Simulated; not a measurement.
# Run report: SiO2, geometry relaxation (part 1 of 3)

System: SiO2 (P2₁2₁2₁, 24 atoms in the cell).
Method: DFT, PBE, plane-wave PAW, default files, scalar-relativistic, no spin polarisation.

The structure derives from a Materials Project entry. It belongs to a series of runs on one base structure; here: ions relaxed at fixed cell. Figures and captions count atoms from 1; the log counts them from 0 in places.

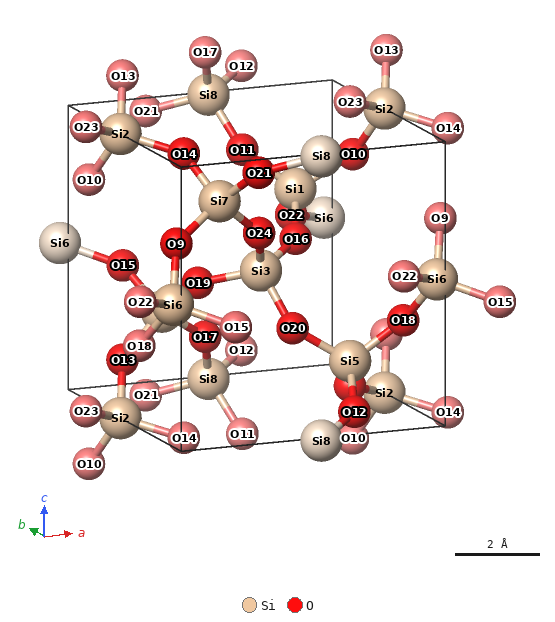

*The starting structure (ball-and-stick view of the cell of the calculation, seen slightly off an axis; neighbours outside the cell are drawn fainter; atoms are numbered from 1 in the order of the input).*

Near neighbours in the crystal (not all of them lie inside the picture): Si has 4 O at 1.61 Å; O has 2 Si at 1.61 Å.

## Summary

- outcome: converged
- space group (tolerance 0.01 Å): P2₁2₁2₁ (19) → P4₁2₁2 (92)
- electrons treated: 128
- free energy: −14192.6379 eV
- Fermi energy: 4.356 eV
- gap on the k-point mesh: 5.64 eV
- pressure: 1.47 GPa
- final volume: 338.09 Å³
- field gradient V_zz (10²¹ V/m²): Si −0.38, Si −0.38, Si −0.38, Si −0.38, Si −0.38, Si −0.38, Si −0.38, Si −0.38 (the first 8 of 24 sites)
- largest force (length of the vector) at the end: under 0.001 eV/Å
- final cell: a = 6.876 Å, b = 7.012 Å, c = 7.013 Å, α = 90.00°, β = 90.00°, γ = 90.00°
- hardware: 4 threads of Arm Neoverse V1, 24 GiB of memory available, shared host
- wall time: 2.4 min (CPU time 9.4 min)
- peak memory: 1.4 GiB

Warnings of the run: the SCF threshold is looser than advised for the printed stress.

## Input file
```yaml
crystal:
  lattice:
    - [6.87585118, 0.0, 0.0]
    - [0.0, 7.01170388, 0.0]
    - [0.0, 0.0, 7.01260948]
  atoms:
    - { symbol: Si, position: [0.75069111, 0.743594, 0.69513818] }
    - { symbol: Si, position: [0.00766357, 0.55508413, 0.99557787] }
    - { symbol: Si, position: [0.49233643, 0.44491587, 0.49557787] }
    - { symbol: Si, position: [0.25069111, 0.756406, 0.30486182] }
    - { symbol: Si, position: [0.74930889, 0.256406, 0.19513818] }
    - { symbol: Si, position: [0.99233643, 0.05508413, 0.50442213] }
    - { symbol: Si, position: [0.24930889, 0.243594, 0.80486182] }
    - { symbol: Si, position: [0.50766357, 0.94491587, 0.00442213] }
    - { symbol: O, position: [0.0586808, 0.18003868, 0.68629844] }
    - { symbol: O, position: [0.9413192, 0.68003868, 0.81370156] }
    - { symbol: O, position: [0.57535328, 0.80374998, 0.83567701] }
    - { symbol: O, position: [0.68966916, 0.07913924, 0.06046627] }
    - { symbol: O, position: [0.07535328, 0.69625002, 0.16432299] }
    - { symbol: O, position: [0.18966916, 0.42086076, 0.93953373] }
    - { symbol: O, position: [0.1768765, 0.93034157, 0.43621916] }
    - { symbol: O, position: [0.6768765, 0.56965843, 0.56378084] }
    - { symbol: O, position: [0.4413192, 0.81996132, 0.18629844] }
    - { symbol: O, position: [0.92464672, 0.19625002, 0.33567701] }
    - { symbol: O, position: [0.31033084, 0.57913924, 0.43953373] }
    - { symbol: O, position: [0.5586808, 0.31996132, 0.31370156] }
    - { symbol: O, position: [0.3231235, 0.06965843, 0.93621916] }
    - { symbol: O, position: [0.81033084, 0.92086076, 0.56046627] }
    - { symbol: O, position: [0.8231235, 0.43034157, 0.06378084] }
    - { symbol: O, position: [0.42464672, 0.30374998, 0.66432299] }
kpoints:
  mp_grid: { grid: [4, 4, 4] }
scf:
  occupations: { method: fermi_dirac, width: 0.01 }
hamiltonian:
  xc: pbe
  pseudopotentials: { kind: paw }
output:
  forces: true
  stress: true
  populations: true
  efg: { quadrupole_moments_barn: { O: -0.02558 }, contact_densities: true }
relax:
  f_tol: 0.02
  max_steps: 60
```

Command:
```bash
dft run input.yaml --threads 4 --pin off --max-ram 8192MiB --backend cpu --events-out ev --progress --plain --runs-dir out
```

## Log
```
Warning: output.stress: scf.convergence.dr2_threshold = 1e-7 eV (the SCF's general default) is looser than the 2.4e-9 eV advised for a printed stress (1e-10 eV for each atom of the cell: 24). What an SCF threshold leaves in a stress goes as its square root, and in the free energy as the threshold itself, and one threshold admits the most on a small cell: of the crystals measured, under no hybrid functional and no lock of the moments, on runs that ended without the residual-converged pass, on stresses that held no estimate of that error, the worst erred by over 100 MPa in a component at 1e-7 eV an atom and by under 5 at 1e-10. Every solve of this run answers to scf.convergence.dr2_threshold, and the tensor of one is reported: a single SCF on the reported geometry and on this run's grids (its basis.xc_grid and basis.ecutrho_ratio typed), with scf.convergence.dr2_threshold at 2.4e-9 eV or tighter, prints it and tightens no other solve. Else set scf.convergence.dr2_threshold to 2.4e-9 eV or tighter. The threshold is an SCF's pass mark: one that does not reach it within its budget of iterations ends unconverged, or closes short of it on a stop that the run arms, and scf.convergence.dr2_threshold's page says what that costs each kind of run
Engine: dft, aarch64-unknown-linux-gnu
Pseudopotentials: kind: paw
Pseudopotential: Si, paw, valence charge 4, recommended cutoff 420 eV (normal), Si.paw
Pseudopotential: O, paw, valence charge 6, recommended cutoff 420 eV (normal), O.paw
Functional definition: PBE
  parameter kappa = 0.804
  parameter beta = 0.06672455060314922
  exchange = pbe_x(kappa = kappa, mu = beta*pi^2/3)
  correlation = pbe_c(beta = beta)
Crystal: 24 atoms, lattice volume = 338.088 Å³
Basis set: ecut = 420 eV, 6619 PW (Γ), exchange–correlation on 96×96×96 points (8 copies of the dense FFT grid, shifted against one another)
Bands: 88, of which v1, the nominal top of the filled ones, is band 64 counted from 1 (63 counted from 0)
Symmetry: 4 space group operations
Space group: P212121 (ITA 19), of the structure as read, at distance tolerance 7.0e-5 Å
k-points: 27 of 64 (time reversal used)
Non-local potential: Si, projectors of the file, l = 0: 2, l = 1: 2, l = 2: 2
Non-local potential: O, projectors of the file, l = 0: 2, l = 1: 2, l = 2: 1
PAW form: soft (Blöchl's): semilocal exchange-correlation on the pseudo side does not see the compensation charge
PAW one-centre angular grid: Si, 110 points (default); XC on 64 Gauss nodes
PAW one-centre angular grid: O, 110 points (default); XC on 64 Gauss nodes
Initial density: superposition of atomic densities (neutral atoms: chi_scale 0, normalization atom), corrected by the library's trained network
Initial wavefunctions: pseudopotential atomic-orbital guess
Functional: x = pbe(κ = 0.804, μ = 0.2195149727645171), c = pbe(β = 0.06672455060314922)
SCF iter   1: F=—  HF=-14192.538937 eV  |F-HF|=—  |Δ(HF+E_count)|=         —  Δρ=1.02e-3  dr2=9.20e-4  ethr=1.77e-3  ⟨swp⟩=7.7  Hψ=11847  notcnv=0  defer=174
preconditioner: auto → Resta (q_TF=auto, 2.321 Å⁻¹)  ε∞=2.9  [insulator: Δε(μ)=5.745 eV  Ē_g=16.762 eV  σ=0.010 eV  W_gap=1.00  n_scr=80 (ndim 8)  ℏωp=22.8 eV  f_vac=0.213  D(μ)=0.00/eV (n_scr^D=0)  ε∞_Penn≈2.9]
SCF iter   2: F=—  HF=-14192.543825 eV  |F-HF|=—  |Δ(HF+E_count)|=   4.89e-3  Δρ=5.41e-4  dr2=2.78e-4  ethr=7.19e-7  ⟨swp⟩=3.1  Hψ=5196  notcnv=0  defer=515
SCF iter   3: F=—  HF=-14192.545713 eV  |F-HF|=—  |Δ(HF+E_count)|=   1.89e-3  Δρ=7.94e-5  dr2=1.29e-5  ethr=2.17e-7  ⟨swp⟩=2.0  Hψ=3722  notcnv=0  defer=515
iter 4 did not close the SCF: its close was put off for the readings that it lacked (scf_convergence_deferred on its scf_iter line)
SCF iter   4: F=-14192.545727 eV  HF=-14192.545726 eV  |F-HF|=1.39e-6  |Δ(HF+E_count)|=   1.23e-5  Δρ=3.39e-5  dr2=2.59e-6  ethr=1.00e-8  ⟨swp⟩=2.0  Hψ=3132  notcnv=0  defer=515
iter 5 did not close the SCF: its close was put off for the readings that it lacked (scf_convergence_deferred on its scf_iter line)
SCF iter   5: F=-14192.545728 eV  HF=-14192.545728 eV  |F-HF|=1.12e-7  |Δ(HF+E_count)|=   1.91e-6  Δρ=1.82e-5  dr2=8.68e-7  ethr=2.03e-9  ⟨swp⟩=2.0  Hψ=3231  notcnv=0  defer=515
SCF iter   6: F=-14192.545728 eV  HF=-14192.545728 eV  |F-HF|=1.87e-8  |Δ(HF+E_count)|=   2.84e-7  Δρ=2.78e-6  dr2=1.74e-8  ethr=6.78e-10  ⟨swp⟩=2.0  Hψ=6072  notcnv=0
SCF 1 converged in 6 iterations: F = -14192.545728 eV  dr2 = 1.74e-8
  greatest PAW one-centre occupation: 0.863 electrons in one spin orbital (limit 2), on the O atom at site 16 (counted from 0), in its partial waves of l = 0
relax step   1: F+E_penalty+E_count = -14192.54572798 eV  Δ(F+E_penalty+E_count) = +0.000e0 eV  max|allowed force component| = 2.443e-1 eV/Å  Δτ_max = 0.0000 Å  (6 SCF iters, dr2 threshold 1.00e-5 eV, accepted)
Initial density: handed on by an earlier stage of this run
Initial wavefunctions: those handed on with the density
iter 1 solved again at ethr=5.43e-6 eV; its pass at ethr=3.10e-3 eV (dr2=6.95e-3 eV) is discarded
SCF iter   1: F=—  HF=-14192.580849 eV  |F-HF|=—  |Δ(HF+E_count)|=         —  Δρ=1.81e-3  dr2=7.43e-3  ethr=5.43e-6  ⟨swp⟩=3.1  Hψ=7195  notcnv=0  defer=515
preconditioner: auto → Resta (q_TF=auto, 2.321 Å⁻¹)  ε∞=2.9  [insulator: Δε(μ)=5.717 eV  Ē_g=16.721 eV  σ=0.010 eV  W_gap=1.00  n_scr=80 (ndim 8)  ℏωp=22.8 eV  f_vac=0.210  D(μ)=0.00/eV (n_scr^D=0)  ε∞_Penn≈2.9]
SCF iter   2: F=—  HF=-14192.578789 eV  |F-HF|=—  |Δ(HF+E_count)|=   2.06e-3  Δρ=8.52e-4  dr2=1.72e-3  ethr=5.43e-6  ⟨swp⟩=2.0  Hψ=2886  notcnv=0  defer=515
SCF iter   3: F=—  HF=-14192.578481 eV  |F-HF|=—  |Δ(HF+E_count)|=   3.08e-4  Δρ=2.66e-4  dr2=1.54e-4  ethr=1.35e-6  ⟨swp⟩=2.7  Hψ=3141  notcnv=0  defer=515
SCF iter   4: F=—  HF=-14192.578452 eV  |F-HF|=—  |Δ(HF+E_count)|=   2.92e-5  Δρ=6.28e-5  dr2=8.47e-6  ethr=1.21e-7  ⟨swp⟩=2.0  Hψ=3469  notcnv=0  defer=515
SCF iter   5: F=-14192.578455 eV  HF=-14192.578455 eV  |F-HF|=3.78e-7  |Δ(HF+E_count)|=   3.34e-6  Δρ=9.34e-6  dr2=4.14e-7  ethr=2.91e-9  ⟨swp⟩=4.0  Hψ=7533  notcnv=0
SCF 2 converged in 5 iterations: F = -14192.578455 eV  dr2 = 4.14e-7
  greatest PAW one-centre occupation: 0.863 electrons in one spin orbital (limit 2), on the O atom at site 19 (counted from 0), in its partial waves of l = 0
relax step   2: F+E_penalty+E_count = -14192.57845538 eV  Δ(F+E_penalty+E_count) = -3.273e-2 eV  max|allowed force component| = 1.961e-1 eV/Å  Δτ_max = 0.0104 Å  (5 SCF iters, dr2 threshold 3.73e-6 eV, accepted)
SCF iter   1: F=—  HF=-14192.650578 eV  |F-HF|=—  |Δ(HF+E_count)|=         —  Δρ=5.49e-3  dr2=6.98e-2  ethr=5.25e-4  ⟨swp⟩=4.1  Hψ=5364  notcnv=0  defer=507
preconditioner: auto → Resta (q_TF=auto, 2.321 Å⁻¹)  ε∞=2.9  [insulator: Δε(μ)=5.611 eV  Ē_g=16.592 eV  σ=0.010 eV  W_gap=1.00  n_scr=80 (ndim 8)  ℏωp=22.8 eV  f_vac=0.202  D(μ)=0.00/eV (n_scr^D=0)  ε∞_Penn≈2.9]
SCF iter   2: F=—  HF=-14192.630538 eV  |F-HF|=—  |Δ(HF+E_count)|=   2.00e-2  Δρ=2.53e-3  dr2=1.64e-2  ethr=5.45e-5  ⟨swp⟩=3.3  Hψ=4184  notcnv=0  defer=507
SCF iter   3: F=—  HF=-14192.625913 eV  |F-HF|=—  |Δ(HF+E_count)|=   4.62e-3  Δρ=8.65e-4  dr2=1.62e-3  ethr=1.28e-5  ⟨swp⟩=3.0  Hψ=3423  notcnv=0  defer=507
SCF iter   4: F=—  HF=-14192.625796 eV  |F-HF|=—  |Δ(HF+E_count)|=   1.17e-4  Δρ=2.12e-4  dr2=9.15e-5  ethr=1.27e-6  ⟨swp⟩=2.0  Hψ=3502  notcnv=0  defer=507
SCF iter   5: F=—  HF=-14192.625822 eV  |F-HF|=—  |Δ(HF+E_count)|=   2.64e-5  Δρ=3.88e-5  dr2=4.22e-6  ethr=7.15e-8  ⟨swp⟩=2.8  Hψ=3543  notcnv=0  defer=507
SCF iter   6: F=—  HF=-14192.625825 eV  |F-HF|=—  |Δ(HF+E_count)|=   2.63e-6  Δρ=3.17e-5  dr2=2.52e-6  ethr=1.88e-9  ⟨swp⟩=4.5  Hψ=7386  notcnv=0
SCF iter   7: F=-14192.625824 eV  HF=-14192.625824 eV  |F-HF|=5.46e-9  |Δ(HF+E_count)|=   3.24e-7  Δρ=7.55e-6  dr2=1.22e-7  ethr=1.88e-9  ⟨swp⟩=4.0  Hψ=7212  notcnv=0
SCF 3 converged in 7 iterations: F = -14192.625824 eV  dr2 = 1.22e-7
  greatest PAW one-centre occupation: 0.862 electrons in one spin orbital (limit 2), on the O atom at site 19 (counted from 0), in its partial waves of l = 0
relax step   3: F+E_penalty+E_count = -14192.62582448 eV  Δ(F+E_penalty+E_count) = -4.737e-2 eV  max|allowed force component| = 1.124e-1 eV/Å  Δτ_max = 0.0329 Å  (7 SCF iters, dr2 threshold 2.40e-6 eV, accepted)
SCF iter   1: F=—  HF=-14192.665143 eV  |F-HF|=—  |Δ(HF+E_count)|=         —  Δρ=7.26e-3  dr2=1.09e-1  ethr=1.36e-3  ⟨swp⟩=4.0  Hψ=5854  notcnv=0  defer=507
preconditioner: auto → Resta (q_TF=auto, 2.321 Å⁻¹)  ε∞=2.9  [insulator: Δε(μ)=5.641 eV  Ē_g=16.609 eV  σ=0.010 eV  W_gap=1.00  n_scr=80 (ndim 8)  ℏωp=22.8 eV  f_vac=0.202  D(μ)=0.00/eV (n_scr^D=0)  ε∞_Penn≈2.9]
SCF iter   2: F=—  HF=-14192.642122 eV  |F-HF|=—  |Δ(HF+E_count)|=   2.30e-2  Δρ=3.92e-3  dr2=3.16e-2  ethr=8.54e-5  ⟨swp⟩=2.0  Hψ=2935  notcnv=0  defer=507
SCF iter   3: F=—  HF=-14192.636282 eV  |F-HF|=—  |Δ(HF+E_count)|=   5.84e-3  Δρ=8.33e-4  dr2=1.43e-3  ethr=2.47e-5  ⟨swp⟩=2.6  Hψ=3354  notcnv=0  defer=507
SCF iter   4: F=—  HF=-14192.636116 eV  |F-HF|=—  |Δ(HF+E_count)|=   1.66e-4  Δρ=2.71e-4  dr2=1.35e-4  ethr=1.12e-6  ⟨swp⟩=2.0  Hψ=3690  notcnv=0  defer=507
SCF iter   5: F=—  HF=-14192.636161 eV  |F-HF|=—  |Δ(HF+E_count)|=   4.53e-5  Δρ=7.45e-5  dr2=1.65e-5  ethr=1.06e-7  ⟨swp⟩=2.9  Hψ=3506  notcnv=0  defer=507
SCF iter   6: F=-14192.636166 eV  HF=-14192.636166 eV  |F-HF|=1.49e-7  |Δ(HF+E_count)|=   4.67e-6  Δρ=3.01e-5  dr2=2.83e-6  ethr=3.24e-9  ⟨swp⟩=4.1  Hψ=7573  notcnv=0
SCF 4 converged in 6 iterations: F = -14192.636166 eV  dr2 = 2.83e-6
relax step   4: F+E_penalty+E_count = -14192.63616563 eV  Δ(F+E_penalty+E_count) = -1.034e-2 eV  max|allowed force component| = 9.205e-3 eV/Å  Δτ_max = 0.0662 Å  (6 SCF iters, dr2 threshold 4.15e-6 eV, accepted)
iter 1 solved again at ethr=2.21e-9 eV; its pass at ethr=3.10e-3 eV (dr2=2.82e-6 eV) is discarded
SCF iter   1: F=—  HF=-14192.636259 eV  |F-HF|=—  |Δ(HF+E_count)|=         —  Δρ=3.02e-5  dr2=2.82e-6  ethr=2.21e-9  ⟨swp⟩=1.0  Hψ=5724  notcnv=0  defer=507
preconditioner: auto → Resta (q_TF=auto, 2.321 Å⁻¹)  ε∞=2.9  [insulator: Δε(μ)=5.638 eV  Ē_g=16.606 eV  σ=0.010 eV  W_gap=1.00  n_scr=80 (ndim 8)  ℏωp=22.8 eV  f_vac=0.202  D(μ)=0.00/eV (n_scr^D=0)  ε∞_Penn≈2.9]
SCF iter   2: F=—  HF=-14192.636166 eV  |F-HF|=—  |Δ(HF+E_count)|=   9.30e-5  Δρ=1.17e-5  dr2=6.18e-7  ethr=2.20e-9  ⟨swp⟩=2.0  Hψ=3219  notcnv=0  defer=507
SCF iter   3: F=—  HF=-14192.636166 eV  |F-HF|=—  |Δ(HF+E_count)|=   3.93e-7  Δρ=6.35e-6  dr2=2.19e-7  ethr=4.83e-10  ⟨swp⟩=2.0  Hψ=3067  notcnv=0  defer=507
SCF iter   4: F=-14192.636167 eV  HF=-14192.636167 eV  |F-HF|=1.66e-9  |Δ(HF+E_count)|=   2.67e-7  Δρ=1.35e-6  dr2=5.88e-9  ethr=7.81e-11  ⟨swp⟩=4.0  Hψ=7234  notcnv=0
SCF 5 converged in 4 iterations: F = -14192.636167 eV  dr2 = 5.88e-9
relax step   5: F+E_penalty+E_count = -14192.63616674 eV  Δ(F+E_penalty+E_count) = -1.104e-6 eV  max|allowed force component| = 8.977e-3 eV/Å  Δτ_max = 0.0000 Å  (4 SCF iters, accepted)
```
